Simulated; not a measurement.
**MoCl+ (nonet): correlated methods under varied settings**

Aim: run MoCl+ (nonet) at one geometry under a spread of methods and options, and see what each costs and gives.

The runs use an electronic-structure code, Gaussian basis; the settings change from run to run.

13 further runs of the same task are left out: 5 for a known fault of the program, 4 that didn't finish, 4 set aside as unsound or not needed. Runs told in other sessions of the task aren't counted.

## Step 1: The system

The geometry is a PBE0/def2-TZVP stationary point (not a proven minimum) of the parent state, kept for this charge and spin. No spin-orbit coupling is included. Elements past krypton take def2 core potentials.

2 atoms, charge 1, spin multiplicity 9.

Atoms are counted from 1 here; the program's logs count them from 0.

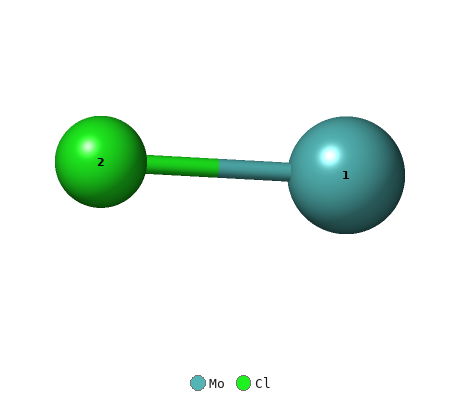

The geometry (molybdenum teal, chlorine green); atoms are numbered from 1 in the order of the file.

## Step 2: HF (ROHF)/def2-SVP

in.yaml reads:

```yaml
crystal:
  periodic: [false, false, false]
  atoms:
    - {symbol: Mo, position_ang: [0.000000, 0.000000, 0.000000]}
    - {symbol: Cl, position_ang: [0.000000, 0.000000, 2.637200]}
basis:
  gaussian: {orbitals: def2-SVP}
total_charge: 1
magnetization: {spin_polarized: false, initial_magnetization: 8}
hamiltonian: {xc: hf}
output: {forces: true, orbitals: {seedname: orbitals}}
```

Run with:

```bash
$ dft run in.yaml --threads 1 --pin off --events-out ev --progress --plain --max-ram 2393MiB
```

Output:

```text
Functional definition: HF
  name "HF"
  cite "Fock, Z. Phys. 61, 126 (1930) doi:10.1007/BF01340294"
  parent pbe
  exchange = exact_x
  correlation = 0
485 factors; integrals over basis functions are off by at most 2.9e-4 eV
mean field evaluation 1: about -14320.8862 eV, gradient 2.3e1 eV
mean field evaluation 2: about -14321.0048 eV, gradient 2.3e1 eV
mean field evaluation 4: about -14323.3635 eV, gradient 3.9e0 eV
mean field evaluation 8: about -14323.4348 eV, gradient 2.4e-1 eV
mean field evaluation 16: about -14323.4353 eV, gradient 9.6e-6 eV
mean field evaluation 32: about -14323.3907 eV, gradient 2.7e-1 eV
mean field evaluation 64: about -14323.1435 eV, gradient 2.7e-4 eV
mean field evaluation 96: about -14303.2266 eV, gradient 2.6e1 eV
mean field -14323.43534520 eV, -526.3765401629 hartree, gradient 9.6e-6 eV, S^2 20.000000; 3 other end points of the search recorded, 0 dependent functions left out
the calculation of the forces begins
reference -14323.43534520 eV, -526.3765401629 hartree; 19, 11 occupied and 30, 38 virtual orbitals, 485 factors
Total energy: -14323.43534520 eV, -526.3765401629 hartree
Atom 0 at     0.000000     0.000000     0.000000 Å, force    -0.000000     0.000000    -3.646209 eV/Å
Atom 1 at     0.000000     0.000000     2.637200 Å, force     0.000000    -0.000000     3.646209 eV/Å
Dipole moment:    -0.000000     0.000000     1.501631 e Å
```

Wall time 1.2 s (1 thread of Arm Neoverse V1, shared host).

## Step 3: CCSD(T) on ROHF/def2-SVP

in.yaml reads:

```yaml
crystal:
  periodic: [false, false, false]
  atoms:
    - {symbol: Mo, position_ang: [0.000000, 0.000000, 0.000000]}
    - {symbol: Cl, position_ang: [0.000000, 0.000000, 2.637200]}
basis:
  gaussian: {orbitals: def2-SVP, point_charges: [{charge: -0.50, position_ang: [3.206, -0.672, 0.230]}]}
total_charge: 1
magnetization: {spin_polarized: false, initial_magnetization: 8}
correlation: {method: ccsd_t, electrons: valence}
scf: {lower_state_search: full}
```

Launched as before.

Output:

```text
Functional definition: HF
  name "HF"
  cite "Fock, Z. Phys. 61, 126 (1930) doi:10.1007/BF01340294"
  parent pbe
  exchange = exact_x
  correlation = 0
485 factors; integrals over basis functions are off by at most 2.9e-4 eV
mean field evaluation 1: about -14322.8383 eV, gradient 2.3e1 eV
mean field evaluation 2: about -14322.9603 eV, gradient 2.3e1 eV
mean field evaluation 4: about -14325.2980 eV, gradient 4.0e0 eV
mean field evaluation 8: about -14325.3796 eV, gradient 3.2e-1 eV
mean field evaluation 16: about -14325.3825 eV, gradient 1.8e-5 eV
mean field evaluation 32: about -14325.3817 eV, gradient 3.4e-2 eV
mean field evaluation 64: about -14325.3396 eV, gradient 7.3e-1 eV
mean field evaluation 96: about -14325.0240 eV, gradient 1.7e0 eV
mean field evaluation 128: about -14320.6847 eV, gradient 4.1e1 eV
mean field evaluation 160: about -14325.1318 eV, gradient 4.2e0 eV
mean field evaluation 192: about -14325.3825 eV, gradient 1.0e-6 eV
mean field evaluation 224: about -14325.3825 eV, gradient 9.7e-4 eV
mean field evaluation 256: about -14325.3805 eV, gradient 1.9e-1 eV
mean field evaluation 288: about -14319.6209 eV, gradient 1.7e1 eV
mean field evaluation 320: about -14325.0561 eV, gradient 1.3e-2 eV
mean field evaluation 352: about -14322.4418 eV, gradient 7.7e-1 eV
mean field evaluation 384: about -14322.0317 eV, gradient 2.5e-2 eV
mean field evaluation 416: about -14322.1938 eV, gradient 9.7e-3 eV
mean field evaluation 448: about -14321.1701 eV, gradient 9.9e0 eV
mean field evaluation 480: about -14321.8979 eV, gradient 2.6e0 eV
mean field evaluation 512: about -14323.1345 eV, gradient 6.9e0 eV
mean field evaluation 544: about -14321.4559 eV, gradient 4.1e-3 eV
mean field evaluation 576: about -14321.5114 eV, gradient 2.2e0 eV
mean field evaluation 608: about -14319.7511 eV, gradient 2.2e1 eV
mean field evaluation 640: about -14321.6921 eV, gradient 9.6e-1 eV
mean field -14325.38245557 eV, -526.4480951491 hartree, gradient 1.3e-6 eV, S^2 20.000000; 22 other end points of the search recorded, 0 dependent functions left out
mean field evaluation 672: about -14325.2262 eV, gradient 5.1e0 eV
mean field evaluation 704: about -14325.5204 eV, gradient 7.1e-1 eV
determinant -14325.38245557 eV, -526.4480951491 hartree, with singles and doubles -14334.19253996 eV, -526.7718597788 hartree
determinant -14325.09933480 eV, -526.4376906530 hartree, with singles and doubles -14333.89084603 eV, -526.7607727313 hartree
determinant -14325.05609252 eV, -526.4361015284 hartree, with singles and doubles -14333.85098529 eV, -526.7593078764 hartree
determinant -14322.64557993 eV, -526.3475168245 hartree, with singles and doubles -14331.19220755 eV, -526.6615995966 hartree
determinant -14322.19382386 eV, -526.3309150951 hartree, with singles and doubles -14330.70408050 eV, -526.6436612583 hartree
determinant -14322.10465392 eV, -526.3276381604 hartree, with singles and doubles -14330.61819834 eV, -526.6405051471 hartree
determinant -14322.03175336 eV, -526.3249591141 hartree, with singles and doubles -14330.44705879 eV, -526.6342158846 hartree
determinant -14325.38245557 eV, -526.4480951491 hartree, with singles and doubles -14334.19286847 eV, -526.7718718515 hartree
determinant -14325.09933480 eV, -526.4376906530 hartree, with singles and doubles -14333.89111577 eV, -526.7607826440 hartree
determinant -14325.05609252 eV, -526.4361015284 hartree, with singles and doubles -14333.85100524 eV, -526.7593086092 hartree
mean field evaluation 736: about -14325.2104 eV, gradient 7.1e-1 eV
5 core orbitals not correlated: weight in the atoms' cores, before any rotation towards them, 1.000 or more for the frozen orbitals, at most 0.000 for the correlated occupied ones
reference -14325.38245557 eV, -526.4480951491 hartree; 14, 6 occupied and 30, 38 virtual orbitals, 485 factors
second order -8.18090204 eV of doubles, -0.12454284 eV of singles
cycle   1  -8.81041030 eV  change    2.6e-6 eV  update   1.6e-6
perturbative correction -0.15822960 eV, -0.0058148306 hartree
Total energy: -14334.35109547 eV, -526.7776865863 hartree
```

Run time: 18 s. Hardware: 1 thread of Arm Neoverse V1, shared host.

From the report: correlation -8.9686 eV; T1 0.014; largest double amplitude 0.05.

## Step 4: CCSD on ROHF/def2-SVP

in.yaml reads:

```yaml
crystal:
  periodic: [false, false, false]
  atoms:
    - {symbol: Mo, position_ang: [0.000000, 0.000000, 0.000000]}
    - {symbol: Cl, position_ang: [0.000000, 0.000000, 2.637200]}
basis:
  gaussian: {orbitals: def2-SVP}
total_charge: 1
magnetization: {spin_polarized: false, initial_magnetization: 8}
hamiltonian: {pseudopotentials: {relativity: scalar}}
correlation: {method: ccsd, electrons: valence, diis_vectors: 4}
accuracy: high
output: {forces: true}
```

Same command.

Output:

```text
Functional definition: HF
  name "HF"
  cite "Fock, Z. Phys. 61, 126 (1930) doi:10.1007/BF01340294"
  parent pbe
  exchange = exact_x
  correlation = 0
891 factors; integrals over basis functions are off by at most 3.2e-9 eV
mean field evaluation 1: about -14354.9158 eV, gradient 2.3e1 eV
mean field evaluation 2: about -14355.0129 eV, gradient 2.3e1 eV
mean field evaluation 4: about -14357.3612 eV, gradient 3.9e0 eV
mean field evaluation 8: about -14357.4324 eV, gradient 2.4e-1 eV
mean field evaluation 16: about -14357.4331 eV, gradient 2.5e-8 eV
mean field evaluation 32: about -14357.1419 eV, gradient 1.2e-7 eV
mean field evaluation 64: about -14357.3885 eV, gradient 6.2e-1 eV
mean field evaluation 96: about -14352.2800 eV, gradient 1.6e1 eV
mean field evaluation 128: about -14354.5310 eV, gradient 4.8e-1 eV
mean field evaluation 160: about -14353.9425 eV, gradient 1.1e0 eV
mean field evaluation 192: about -14351.3717 eV, gradient 1.3e1 eV
mean field evaluation 224: about -14353.4662 eV, gradient 3.1e-1 eV
mean field evaluation 256: about -14353.4114 eV, gradient 1.2e0 eV
mean field evaluation 288: about -14354.5500 eV, gradient 3.3e-3 eV
mean field evaluation 320: about -14355.3382 eV, gradient 2.1e1 eV
mean field evaluation 352: about -14357.1419 eV, gradient 9.9e-3 eV
mean field evaluation 384: about -14353.7869 eV, gradient 2.4e0 eV
mean field evaluation 416: about -14354.0171 eV, gradient 1.4e0 eV
mean field evaluation 448: about -14354.5505 eV, gradient 2.0e-1 eV
mean field evaluation 480: about -14353.4895 eV, gradient 5.0e0 eV
mean field evaluation 512: about -14357.0273 eV, gradient 5.9e-1 eV
mean field -14357.43306835 eV, -527.6259334441 hartree, gradient 5.5e-8 eV, S^2 20.000000; 11 other end points of the search recorded, 0 dependent functions left out
mean field evaluation 544: about -14357.6065 eV, gradient 5.8e-2 eV
mean field evaluation 576: about -14357.2993 eV, gradient 1.1e-1 eV
determinant -14357.43306835 eV, -527.6259334441 hartree, with singles and doubles -14366.26939336 eV, -527.9506623987 hartree
determinant -14357.14189710 eV, -527.6152330981 hartree, with singles and doubles -14365.95605650 eV, -527.9391474817 hartree
determinant -14354.54995759 eV, -527.5199810780 hartree, with singles and doubles -14363.11359237 eV, -527.8346888517 hartree
determinant -14354.10600212 eV, -527.5036660154 hartree, with singles and doubles -14362.62326256 eV, -527.8166695633 hartree
determinant -14357.43306835 eV, -527.6259334441 hartree, with singles and doubles -14366.26955902 eV, -527.9506684867 hartree
determinant -14357.14189710 eV, -527.6152330981 hartree, with singles and doubles -14365.95628751 eV, -527.9391559711 hartree
5 core orbitals not correlated: weight in the atoms' cores, before any rotation towards them, 1.000 or more for the frozen orbitals, at most 0.000 for the correlated occupied ones
reference -14357.43306835 eV, -527.6259334441 hartree; 14, 6 occupied and 30, 38 virtual orbitals, 891 factors
second order -8.22095270 eV of doubles, -0.12544681 eV of singles
cycle   1  -8.83648694 eV  change    3.7e-6 eV  update   3.3e-6
cycle   2  -8.83648634 eV  change    6.0e-7 eV  update   2.2e-6
cycle   3  -8.83648576 eV  change    5.8e-7 eV  update   6.3e-7
cycle   4  -8.83648608 eV  change   -3.2e-7 eV  update   2.3e-7
cycle   5  -8.83648616 eV  change   -8.2e-8 eV  update   8.8e-8
cycle   6  -8.83648614 eV  change    2.3e-8 eV  update   4.6e-8
cycle   7  -8.83648616 eV  change   -2.0e-8 eV  update   1.9e-8
cycle   8  -8.83648618 eV  change   -2.6e-8 eV  update   5.1e-8
cycle   9  -8.83648620 eV  change   -1.3e-8 eV  update   1.4e-8
cycle  10  -8.83648620 eV  change   -1.2e-9 eV  update   3.5e-9
cycle  11  -8.83648620 eV  change  -1.5e-10 eV  update   1.3e-9
the calculation of the forces begins
Total energy: -14366.26955454 eV, -527.9506683223 hartree
Relativity: scalar
Atom 0 at     0.000000     0.000000     0.000000 Å, force    -0.000000    -0.000000    -3.430155 eV/Å
Atom 1 at     0.000000     0.000000     2.637200 Å, force     0.000000     0.000000     3.430155 eV/Å
Dipole moment:    -0.000000     0.000000     1.523468 e Å
```

It took 27 s on 1 thread of Arm Neoverse V1, shared host; peak memory 0.26 GiB.

From the report: correlation -8.8365 eV; T1 0.012; largest double amplitude 0.05.

## Step 5: The runs in one table

```csv
level,correlated,functions,energy (eV),time
HF (ROHF)/def2-SVP,,49,-14323.4353,1.2 s
CCSD(T) on ROHF/def2-SVP (beside a point charge),valence,49,-14334.3511,18 s
CCSD on ROHF/def2-SVP (relativity set),valence,49,-14366.2696,27 s
```

## Step 6: Summary of results

```
quantity                                         value
    runs                                             3
quickest                     HF (ROHF)/def2-SVP, 1.2 s
 slowest  CCSD on ROHF/def2-SVP (relativity set), 27 s
```

What this shows: Total energies in different bases, with other cores or another treatment of relativity can't be set against each other. CCSD on ROHF/def2-SVP (relativity set) took 22 times as long as HF (ROHF)/def2-SVP; the jobs differ in more than the method.
